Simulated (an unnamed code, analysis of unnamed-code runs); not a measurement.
## A hop of H in Li3As (P6_3/mmc), charge +1

Wanted: path and barrier of a jump of H in Li3As (P6_3/mmc) at charge +1. The case: H_i hop between interstitial places, in a cell of 32 host atoms with 1 H put in.

Program: the unnamed code. Level of theory: plane-wave PAW DFT, PBEsol; nudged elastic band between two relaxed defect structures at fixed charge in a uniform background. Results are calculated unless marked as measured.

### 1. Set-up

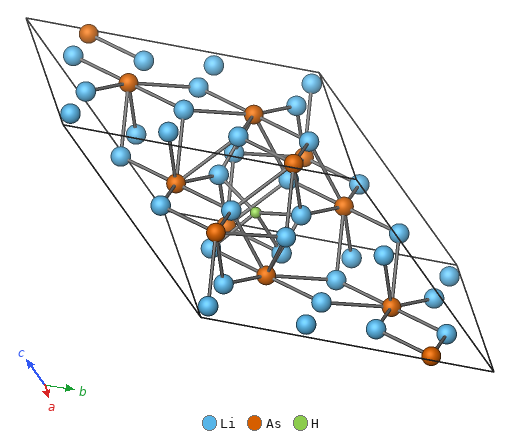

The cell as given, from a free direction (lithium blue, arsenic orange, hydrogen green). Bonds to atoms that aren't drawn are left out. Some periodic images of atoms are drawn too.

The cell holds 33 atoms: 24 Li, 8 As and 1 H. Its edges and angles: a = 10.769 Å, b = 10.769 Å, c = 8.859 Å, α = 128.8°, β = 128.8°, γ = 88.3°. It derives from Li3As (space group P6_3/mmc). Nearest the centre at fractional (0.500, 0.500, 1.000): H33 at 0.68 Å, Li4 at 1.93 Å, Li5 at 1.93 Å, Li13 at 2.58 Å, Li15 at 2.58 Å, Li16 at 2.58 Å, Li21 at 2.58 Å, Li22 at 2.58 Å. The cell carries charge +1.

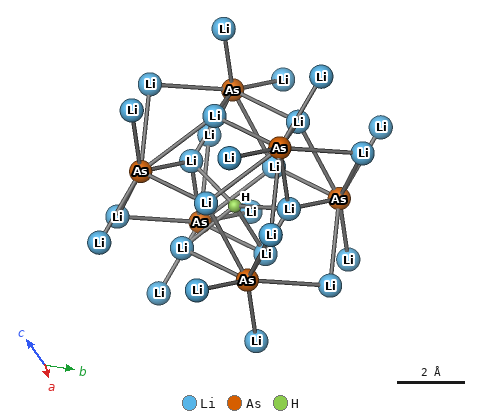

The atoms within 5 Å of the centre.

The cell's shortest repeat is 8.7 Å.

### 2. Relaxation of the start point, charge +1

The ends come first: from an unrelaxed start the top is counted from too high an energy, and the barrier comes out too low. Small random displacements break the symmetry of the ideal sites, so that the defect can distort if it gains by it. The charge of +1 is set by the electron count, and a uniform background keeps the cell neutral.

qp1.start/input.yaml reads:

```yaml
crystal:
  lattice:
    - [-6.49354879, 3.7490522, 7.72919094]
    - [6.49354879, -3.7490522, 7.72919094]
    - [2.1645163, 3.74905214, -7.72919094]
  atoms:
    - { symbol: Li, position: [0.125, 0.125, 0.0] }
    - { symbol: Li, position: [0.125, 0.625, 0.5] }
    - { symbol: Li, position: [0.625, 0.125, 0.5] }
    - { symbol: Li, position: [0.625, 0.625, 0.0] }
    - { symbol: Li, position: [0.375, 0.375, 0.0] }
    - { symbol: Li, position: [0.375, 0.875, 0.5] }
    - { symbol: Li, position: [0.875, 0.375, 0.5] }
    - { symbol: Li, position: [0.875, 0.875, 0.0] }
    - { symbol: Li, position: [0.1256507, 0.45898404, 0.0] }
    - { symbol: Li, position: [0.1256507, 0.95898404, 0.5] }
    - { symbol: Li, position: [0.6256507, 0.45898404, 0.5] }
    - { symbol: Li, position: [0.6256507, 0.95898404, 0.0] }
    - { symbol: Li, position: [0.20898404, 0.3756507, 0.5] }
    - { symbol: Li, position: [0.20898404, 0.8756507, 0.0] }
    - { symbol: Li, position: [0.70898404, 0.3756507, 0.0] }
    - { symbol: Li, position: [0.70898404, 0.8756507, 0.5] }
    - { symbol: Li, position: [0.3743493, 0.04101596, 0.0] }
    - { symbol: Li, position: [0.3743493, 0.54101596, 0.5] }
    - { symbol: Li, position: [0.8743493, 0.04101596, 0.5] }
    - { symbol: Li, position: [0.8743493, 0.54101596, 0.0] }
    - { symbol: Li, position: [0.29101596, 0.1243493, 0.5] }
    - { symbol: Li, position: [0.29101596, 0.6243493, 0.0] }
    - { symbol: Li, position: [0.79101596, 0.1243493, 0.0] }
    - { symbol: Li, position: [0.79101596, 0.6243493, 0.5] }
    - { symbol: As, position: [0.45833333, 0.29166667, 0.5] }
    - { symbol: As, position: [0.45833333, 0.79166667, 0.0] }
    - { symbol: As, position: [0.95833333, 0.29166667, 0.0] }
    - { symbol: As, position: [0.95833333, 0.79166667, 0.5] }
    - { symbol: As, position: [0.04166667, 0.20833333, 0.5] }
    - { symbol: As, position: [0.04166667, 0.70833333, 0.0] }
    - { symbol: As, position: [0.54166667, 0.20833333, 0.0] }
    - { symbol: As, position: [0.54166667, 0.70833333, 0.5] }
    - { symbol: H, position: [0.421245, 0.421245, 0.842491] }
total_charge: 1
basis:
  ecutwfc: 420
  xc_grid: 2
hamiltonian:
  xc: pbesol
kpoints:
  mp_grid: { grid: [1, 1, 1], shift: [0.25, 0.25, 0.25] }
scf:
  occupations: { method: fixed }
  max_iter: 100
output:
  forces: true
relax:
  f_tol: 0.015
  max_steps: 70
  random_displacement: { amplitude: 0.03, seed: 6156 }
```

Started as:

```sh
$ dft run input.yaml --threads 4 --pin off --max-ram 7536MiB --backend cpu --events-out ev --progress --plain --runs-dir out
```

Numbers of over 12 decimals in the logs are rounded to 6 here.

What it wrote:

```text
[... repeated set-up lines and file paths are left out, and long positions are rounded to six places ...]
The last accepted step is kept in <dir> (removed where the run ends without a failure and the disk answers)
Engine: dft, aarch64-unknown-linux-gnu
Pseudopotentials: kind: paw
Pseudopotential: Li, paw, valence charge 3, recommended cutoff 420 eV (normal), Li.paw
Pseudopotential: As, paw, valence charge 15, recommended cutoff 420 eV (normal), As.paw
Pseudopotential: H, paw, valence charge 1, recommended cutoff 420 eV (normal), H.paw
Functional definition: PBEsol
  exchange = pbesol_x
  correlation = pbesol_c
Crystal: 33 atoms, lattice volume = 501.772 Å³
Basis set: ecut = 420 eV, 9799 PW (Γ), exchange–correlation on 144×144×120 points (8 copies of the dense FFT grid, shifted against one another)
Bands: 129, of which v1, the nominal top of the filled ones, is band 96 counted from 1 (95 counted from 0)
Symmetry: 1 space group operations
k-points: 1
Non-local potential: Li, projectors of the file, l = 0: 3, l = 1: 2, l = 2: 1
Non-local potential: As, projectors of the file, l = 0: 2, l = 1: 2, l = 2: 3, l = 3: 1
Non-local potential: H, projectors of the file, l = 0: 2, l = 1: 1
PAW form: soft (Blöchl's): semilocal exchange-correlation on the pseudo side does not see the compensation charge
PAW frozen core: As, regenerated for the run's functional, and the local potential with it (the file was generated under x = pbe(κ = 0.804, μ = 0.219515), c = pbe(β = 0.066725))
PAW one-centre angular grid: Li, 110 points (default); XC on 64 Gauss nodes
PAW one-centre angular grid: As, 590 points (default); XC on 64 Gauss nodes
PAW one-centre angular grid: H, 110 points (default); XC on 64 Gauss nodes
Initial density: superposition of atomic densities (neutral atoms scaled as one to the charged cell's electrons: chi_scale 0, normalization atom), corrected by the library's trained network
Initial wavefunctions: pseudopotential atomic-orbital guess
Functional: x = pbesol(κ = 0.804, μ = 0.123457), c = pbesol(β = 0.046)
SCF iter   1: F=—  HF=-43419.309353 eV  |F-HF|=—  |Δ(HF+E_count)|=         —  Δρ=1.50e-2  dr2=2.16e0  ethr=1.77e-3  ⟨swp⟩=5.0  Hψ=365  notcnv=0  defer=31
preconditioner: auto → Resta (q_TF=auto, 2.325 Å⁻¹)  ε∞=3.3  [insulator: Δε(μ)=0.945 eV  Ē_g=8.697 eV  n_scr=102 (ndim 8)  ℏωp=13.3 eV  f_vac=0.000  ε∞_Penn≈3.3]
SCF iter   2: F=—  HF=-43418.728190 eV  |F-HF|=—  |Δ(HF+E_count)|=   5.81e-1  Δρ=5.82e-3  dr2=2.40e-1  ethr=1.13e-3  ⟨swp⟩=3.0  Hψ=164  notcnv=0  defer=31
SCF iter   3: F=—  HF=-43418.648298 eV  |F-HF|=—  |Δ(HF+E_count)|=   7.99e-2  Δρ=2.51e-3  dr2=3.33e-2  ethr=1.25e-4  ⟨swp⟩=3.0  Hψ=155  notcnv=0  defer=22
automatic band count: iteration 3 solves 120 bands in place of 129: the levels show a gap, and the empty bands left out lie too high to hold charge; the band table lists the bands solved (type scf.n_extra_bands for more)
SCF iter   4: F=—  HF=-43418.639681 eV  |F-HF|=—  |Δ(HF+E_count)|=   8.62e-3  Δρ=5.59e-4  dr2=2.57e-3  ethr=1.74e-5  ⟨swp⟩=3.0  Hψ=171  notcnv=0  defer=22
SCF iter   5: F=—  HF=-43418.639148 eV  |F-HF|=—  |Δ(HF+E_count)|=   5.33e-4  Δρ=1.82e-4  dr2=2.11e-4  ethr=1.34e-6  ⟨swp⟩=2.0  Hψ=176  notcnv=0  defer=22
SCF iter   6: F=—  HF=-43418.639132 eV  |F-HF|=—  |Δ(HF+E_count)|=   1.57e-5  Δρ=8.27e-5  dr2=3.74e-5  ethr=1.10e-7  ⟨swp⟩=2.0  Hψ=176  notcnv=0  defer=22
SCF iter   7: F=—  HF=-43418.639135 eV  |F-HF|=—  |Δ(HF+E_count)|=   3.14e-6  Δρ=2.50e-5  dr2=9.92e-6  ethr=1.95e-8  ⟨swp⟩=2.0  Hψ=176  notcnv=0  defer=22
SCF iter   8: F=-43418.639133 eV  HF=-43418.639133 eV  |F-HF|=1.78e-7  |Δ(HF+E_count)|=   1.87e-6  Δρ=7.74e-6  dr2=5.32e-7  ethr=2.93e-9  ⟨swp⟩=4.0  Hψ=302  notcnv=0
SCF 1 converged in 8 iterations: F = -43418.639133 eV  dr2 = 5.32e-7
  greatest PAW one-centre occupation: 1.000 electrons in one spin orbital (limit 2), on the Li atom at site 3 (counted from 0), in its partial waves of l = 0
relax step   1: F+E_penalty+E_count = -43418.63913304 eV  Δ(F+E_penalty+E_count) = +0.000e0 eV  max|allowed force component| = 5.777e-1 eV/Å  Δτ_max = 0.0000 Å  (8 SCF iters, dr2 threshold 5.63e-6 eV, accepted)
[... the SCF cycles and remarks between the steps are left out from here to the last step ...]
relax step   2: F+E_penalty+E_count = -43418.87910381 eV  Δ(F+E_penalty+E_count) = -2.400e-1 eV  max|allowed force component| = 3.815e-1 eV/Å  Δτ_max = 0.1949 Å  (5 SCF iters, dr2 threshold 2.09e-5 eV, accepted)
relax step   3: F+E_penalty+E_count = -43418.99142568 eV  Δ(F+E_penalty+E_count) = -1.123e-1 eV  max|allowed force component| = 1.988e-1 eV/Å  Δτ_max = 0.1944 Å  (6 SCF iters, dr2 threshold 9.09e-6 eV, accepted)
relax step   4: F+E_penalty+E_count = -43419.11102954 eV  Δ(F+E_penalty+E_count) = -1.196e-1 eV  max|allowed force component| = 3.118e-1 eV/Å  Δτ_max = 0.1953 Å  (6 SCF iters, dr2 threshold 1.07e-5 eV, accepted)
relax step   5: F+E_penalty+E_count = -43419.27927061 eV  Δ(F+E_penalty+E_count) = -1.682e-1 eV  max|allowed force component| = 7.367e-1 eV/Å  Δτ_max = 0.1951 Å  (5 SCF iters, dr2 threshold 2.64e-5 eV, accepted)
relax step   6: F+E_penalty+E_count = -43419.53045157 eV  Δ(F+E_penalty+E_count) = -2.512e-1 eV  max|allowed force component| = 7.429e-1 eV/Å  Δτ_max = 0.1950 Å  (5 SCF iters, dr2 threshold 1.00e-4 eV, accepted)
relax step   7: F+E_penalty+E_count = -43419.68675905 eV  Δ(F+E_penalty+E_count) = -1.563e-1 eV  max|allowed force component| = 9.298e-1 eV/Å  Δτ_max = 0.1952 Å  (5 SCF iters, dr2 threshold 1.00e-4 eV, accepted)
relax step   8: F+E_penalty+E_count = -43419.85587840 eV  Δ(F+E_penalty+E_count) = -1.691e-1 eV  max|allowed force component| = 2.380e-1 eV/Å  Δτ_max = 0.1919 Å  (5 SCF iters, dr2 threshold 1.00e-4 eV, accepted)
relax step   9: F+E_penalty+E_count = -43419.92249216 eV  Δ(F+E_penalty+E_count) = -6.661e-2 eV  max|allowed force component| = 9.769e-2 eV/Å  Δτ_max = 0.2000 Å  (6 SCF iters, dr2 threshold 3.71e-6 eV, accepted)
relax step  10: F+E_penalty+E_count = -43419.88974900 eV  Δ(F+E_penalty+E_count) = +3.274e-2 eV  max|allowed force component| = 5.468e-1 eV/Å  Δτ_max = 0.2000 Å  (7 SCF iters, dr2 threshold 6.25e-7 eV, rejected (line search))
relax step  11: F+E_penalty+E_count = -43419.93916830 eV  Δ(F+E_penalty+E_count) = -1.668e-2 eV  max|allowed force component| = 2.938e-2 eV/Å  Δτ_max = 0.0956 Å  (7 SCF iters, accepted)
relax step  12: F+E_penalty+E_count = -43419.94275334 eV  Δ(F+E_penalty+E_count) = -3.585e-3 eV  max|allowed force component| = 3.666e-2 eV/Å  Δτ_max = 0.0873 Å  (6 SCF iters, accepted)
relax step  13: F+E_penalty+E_count = -43419.93837238 eV  Δ(F+E_penalty+E_count) = +4.381e-3 eV  max|allowed force component| = 4.357e-2 eV/Å  Δτ_max = 0.0279 Å  (6 SCF iters, rejected (line search))
relax step  14: F+E_penalty+E_count = -43419.94389502 eV  Δ(F+E_penalty+E_count) = -1.142e-3 eV  max|allowed force component| = 8.998e-3 eV/Å  Δτ_max = 0.0134 Å  (6 SCF iters, accepted)
relax step  15: F+E_penalty+E_count = -43419.94436958 eV  Δ(F+E_penalty+E_count) = -4.746e-4 eV  max|allowed force component| = 8.136e-3 eV/Å  Δτ_max = 0.0119 Å  (5 SCF iters, accepted)
relax step  16: F+E_penalty+E_count = -43419.94475821 eV  Δ(F+E_penalty+E_count) = -3.886e-4 eV  max|allowed force component| = 7.221e-3 eV/Å  Δτ_max = 0.0219 Å  (6 SCF iters, accepted)
SCF iter   1: F=—  HF=-43419.944956 eV  |F-HF|=—  |Δ(HF+E_count)|=         —  Δρ=5.32e-4  dr2=8.37e-4  ethr=4.79e-6  ⟨swp⟩=5.0  Hψ=243  notcnv=0  defer=22
automatic band count: iteration 1 solves 120 bands in place of 129: the levels show a gap, and the empty bands left out lie too high to hold charge; the band table lists the bands solved (type scf.n_extra_bands for more)
SCF iter   2: F=—  HF=-43419.944932 eV  |F-HF|=—  |Δ(HF+E_count)|=   2.39e-5  Δρ=2.90e-4  dr2=2.66e-4  ethr=4.36e-7  ⟨swp⟩=1.0  Hψ=128  notcnv=0  defer=22
SCF iter   3: F=—  HF=-43419.944921 eV  |F-HF|=—  |Δ(HF+E_count)|=   1.16e-5  Δρ=2.07e-5  dr2=2.89e-6  ethr=1.39e-7  ⟨swp⟩=2.0  Hψ=182  notcnv=0  defer=16
SCF iter   4: F=—  HF=-43419.944936 eV  |F-HF|=—  |Δ(HF+E_count)|=   1.53e-5  Δρ=8.92e-6  dr2=4.72e-7  ethr=1.50e-9  ⟨swp⟩=2.0  Hψ=182  notcnv=0  defer=16
SCF iter   5: F=-43419.944936 eV  HF=-43419.944936 eV  |F-HF|=2.04e-10  |Δ(HF+E_count)|=   6.48e-8  Δρ=3.31e-6  dr2=6.02e-8  ethr=5.21e-11  ⟨swp⟩=4.0  Hψ=387  notcnv=0
SCF 17 converged in 5 iterations: F = -43419.944936 eV  dr2 = 6.02e-8
relax step  17: F+E_penalty+E_count = -43419.94493614 eV  Δ(F+E_penalty+E_count) = -1.779e-4 eV  max|allowed force component| = 6.090e-3 eV/Å  Δτ_max = 0.0208 Å  (5 SCF iters, accepted)
SCF converged after 5 iterations
Free energy (F): -43419.944936 eV
Harris-Foulkes:  -43419.944936 eV  (|F-HF|=2.04e-10)
Internal energy: -43419.944936 eV  (E = F + TS)
E sigma→0 (E₀):  -43419.944936 eV
Fermi energy:    3.860881 eV
--- Per-component energies (eV) ---
  E_band       = -4276.998363
  E_kinetic    = 1370.928657
  E_local      = -19928.900048  (includes V_loc(G=0)·N_el)
  E_nonlocal   = -6136.806390
  E_hartree    = 9918.323269
  E_xc         = -893.041119
  E_vxc        = -976.688647  (∫ρ·V_xc dr)
  E_paw        = -14820.650947  (= ΣΔE_a)
  E_vpaw       = 1557.818383  (= ΣTr[D̂ρ^β])
  E_aug_tail   = -0.000736  (compensation charges beyond the density's cutoff)
  E_ewald      = -12937.529051
  E_core_change = 7.731429  (= ΣΔE_core)
  E_smearing   = -0.000000  (= −TS)
  E_closure    = 0.000000  (closes the sum)
  E_deformation_potential = 13.285372  (in the stress; not in F)
  Σ components = -43419.944936   (vs F -43419.944936, Δ=0.00e0)
--- Forces (eV/Å), atoms counted from 1 ---
  atom   1  Li    -0.00201900     0.00137835     0.00034352
  atom   2  Li    -0.00067771     0.00176746    -0.00015619
  atom   3  Li    -0.00126988     0.00083681    -0.00132816
  atom   4  Li    -0.00024153     0.00293728    -0.00072561
  atom   5  Li     0.00133270    -0.00016843     0.00081717
  atom   6  Li     0.00086319    -0.00147778    -0.00012190
  atom   7  Li     0.00233010    -0.00099815     0.00194562
  atom   8  Li    -0.00066692    -0.00056927    -0.00086666
  atom   9  Li    -0.00144285    -0.00019517    -0.00050389
  atom  10  Li     0.00093825    -0.00135920    -0.00307111
  atom  11  Li     0.00127205     0.00109351    -0.00064029
  atom  12  Li    -0.00221549     0.00106115     0.00139433
  atom  13  Li     0.00119822    -0.00097700    -0.00173233
  atom  14  Li     0.00029476    -0.00223475    -0.00067750
  atom  15  Li    -0.00221583     0.00201916    -0.00053796
  atom  16  Li     0.00241586     0.00115966    -0.00032846
  atom  17  Li    -0.00151708    -0.00047242     0.00072834
  atom  18  Li     0.00138560     0.00119558     0.00124077
  atom  19  Li    -0.00034819     0.00001869    -0.00226422
  atom  20  Li     0.00062986    -0.00104812     0.00258369
  atom  21  Li    -0.00203048     0.00008192     0.00188575
  atom  22  Li     0.00255717    -0.00037361     0.00073051
  atom  23  Li    -0.00056299    -0.00137657    -0.00314707
  atom  24  Li     0.00084441     0.00081609     0.00246934
  atom  25  As    -0.00146134    -0.00310385    -0.00209301
  atom  26  As     0.00189314     0.00041200     0.00608967
  atom  27  As    -0.00125025     0.00209211     0.00259621
  atom  28  As    -0.00079708    -0.00544914    -0.00211855
  atom  29  As     0.00057774    -0.00095966    -0.00044172
  atom  30  As    -0.00165119     0.00087013    -0.00201739
  atom  31  As     0.00219020     0.00196781    -0.00284650
  atom  32  As    -0.00157560    -0.00096434    -0.00035476
  atom  33  H      0.00127595     0.00198744     0.00313472
  max |Σ_I F_I| component: 5.58e-5 eV/Å
--- Relaxed structure (17 steps of the walk, 15 accepted, 0 SCFs on fresh bases) ---
  F+E_penalty+E_count = -43419.94493614 eV   max|allowed force component| = 6.090e-3 eV/Å
  atoms:
    - { symbol: Li, position: [0.122989, 0.120482, -0.001787] }
    - { symbol: Li, position: [0.115814, 0.608604, 0.502676] }
    - { symbol: Li, position: [0.621825, 0.108396, 0.507716] }
    - { symbol: Li, position: [0.661457, 0.659610, 0.015742] }
    - { symbol: Li, position: [0.371655, 0.383663, 0.003997] }
    - { symbol: Li, position: [0.360759, 0.872276, 0.503814] }
    - { symbol: Li, position: [0.867627, 0.378480, 0.503560] }
    - { symbol: Li, position: [0.877577, 0.891060, 0.003176] }
    - { symbol: Li, position: [0.125805, 0.457943, -0.001140] }
    - { symbol: Li, position: [0.112477, 0.964629, 0.499017] }
    - { symbol: Li, position: [0.628252, 0.475580, 0.517597] }
    - { symbol: Li, position: [0.636164, 0.961212, 0.012987] }
    - { symbol: Li, position: [0.202121, 0.377581, 0.504449] }
    - { symbol: Li, position: [0.202035, 0.869671, -0.006420] }
    - { symbol: Li, position: [0.714027, 0.387550, 0.023597] }
    - { symbol: Li, position: [0.704022, 0.857949, 0.483448] }
    - { symbol: Li, position: [0.360838, 0.005285, -0.054900] }
    - { symbol: Li, position: [0.357246, 0.549280, 0.491728] }
    - { symbol: Li, position: [0.876356, 0.057149, 0.522202] }
    - { symbol: Li, position: [0.896289, 0.543777, 0.025132] }
    - { symbol: Li, position: [0.284054, 0.111601, 0.497397] }
    - { symbol: Li, position: [0.289514, 0.630870, 0.009755] }
    - { symbol: Li, position: [0.780434, 0.124451, -0.007804] }
    - { symbol: Li, position: [0.790077, 0.623746, 0.503432] }
    - { symbol: As, position: [0.457682, 0.290194, 0.500057] }
    - { symbol: As, position: [0.457029, 0.790960, 0.003705] }
    - { symbol: As, position: [0.958593, 0.292991, 0.006656] }
    - { symbol: As, position: [0.960325, 0.791064, 0.503512] }
    - { symbol: As, position: [0.038845, 0.210506, 0.503211] }
    - { symbol: As, position: [0.036963, 0.711401, 0.003183] }
    - { symbol: As, position: [0.537881, 0.211749, 0.005430] }
    - { symbol: As, position: [0.538129, 0.711484, 0.503885] }
    - { symbol: H, position: [0.456465, 0.382525, 0.723837] }
```

It took 42 s on 4 threads of Arm Neoverse V1, shared host; peak memory 0.73 GiB; 2.6 min of CPU time.

(Continued in part 2 of 4.)

[Logs are printed without paths, hosts, clocks, repeated set-up lines and the standing remarks that a program may print on its own settings, such as how far it seeks lower states.]

[Hosts, paths, dates, database ids (printed as entryN), source tags and the programs' standing remarks are cut or masked in the printed files.]
